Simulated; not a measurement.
# Se: electron bands

Selenium (Se) in the trigonal space group P3₁21, a = 4.366 Å and c = 4.954 Å. The plot shows bands calculated with the PBE functional (a plane-wave cutoff of 420 eV and 6 × 6 × 6 k-points). Dots are the computed points. Zero is the top of the valence band.

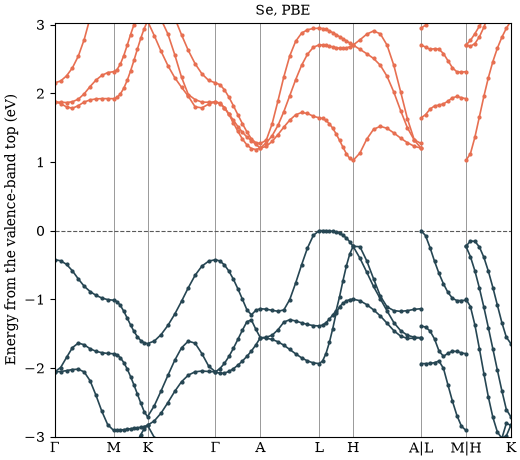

On the lines shown, the highest filled state is at L, the lowest empty one at H. That makes an indirect gap of 1.02 eV. Vertical transitions start at 1.21 eV, between H and L (about 10 % of the way from H). Gaps from PBE tend to fall short of measured ones, often by a third or more. Spin–orbit coupling isn't included.

| point | highest filled (eV) | lowest empty (eV) | difference (eV) |
| --- | --- | --- | --- |
| Γ | −0.42 | 1.87 | 2.30 |
| M | −1.01 | 1.92 | 2.93 |
| K | −1.65 | 3.05 | 4.70 |
| A | −1.14 | 1.20 | 2.34 |
| L | 0.00 | 1.64 | 1.64 |
| H | −0.23 | 1.02 | 1.25 |

Some of these levels lie outside the frame of the plot.

Cost of the run (SCF and bands, PBE, Se, 3 atoms, k-mesh 6×6×6, cutoff 420 eV): 7.8 s of wall time on 1 × NVIDIA H100 80GB HBM3 (shared by up to 6 runs) with 3 threads of AMD EPYC 7R13 (Zen 3), shared host.
